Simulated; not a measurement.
# The refractive index n and extinction coefficient k of MoTe₂

MoTe₂, hexagonal, space group P6₃/mmc (No. 194), a = 3.518 Å and c = 13.974 Å. The run used PBEsol, from independent transitions between the bands, on a mesh of 9 × 9 × 2 k-points with the bands interpolated in between, with Gaussian lines of 0.17 eV full width. The curves follow from the dielectric function for the field along the optic axis.

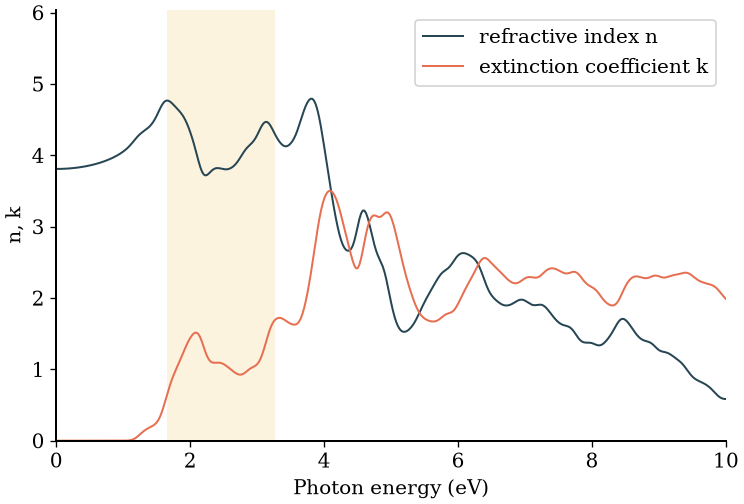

k, which sets how fast the wave dies away, is largest at 4.1 eV (3.50). Visible light is shaded.

Local fields are left out. The smallest gap of all, 0.76 eV, is indirect; the weak absorption that sets in there needs phonons and is missing here. Two errors of the gap work against each other: PBEsol as a rule makes it too small, and leaving out spin–orbit coupling, which is sizeable for Te, as a rule makes it too large.

Unless a measurement is named, the values are calculated.

Run time: 2.3 min on 4 threads of Intel Xeon at 2.70GHz, shared host (SCF, optical response and bands, PBEsol, Te2Mo, 6 atoms, k-mesh 7×7×2, cutoff 420 eV, dense mesh 9×9×2).
